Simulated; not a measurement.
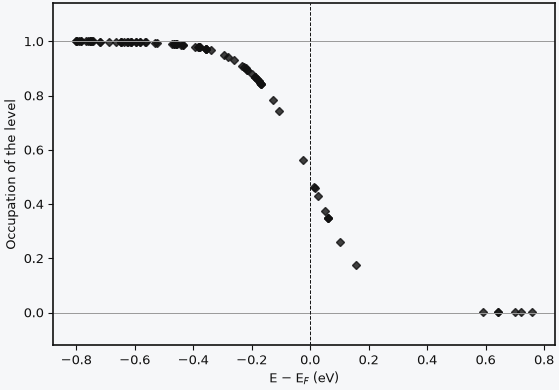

Occupations of the one-electron levels of the k mesh against their energy, from a run on BaFeO₃, space group Pm-3m, 5 atoms in the cell, with the program.

Question: Name the smearing function and its width.

Answer: Fermi-Dirac smearing with a width of 0.1 eV. The occupations stay between 0 and 1 and have long exponential tails; the slope at the Fermi level is 1/(4 × width).

Cost: the run behind this (5 atoms in its input) took 7.5 s of wall time on one thread of Arm Neoverse V2. The host was shared, and the program was a development build.
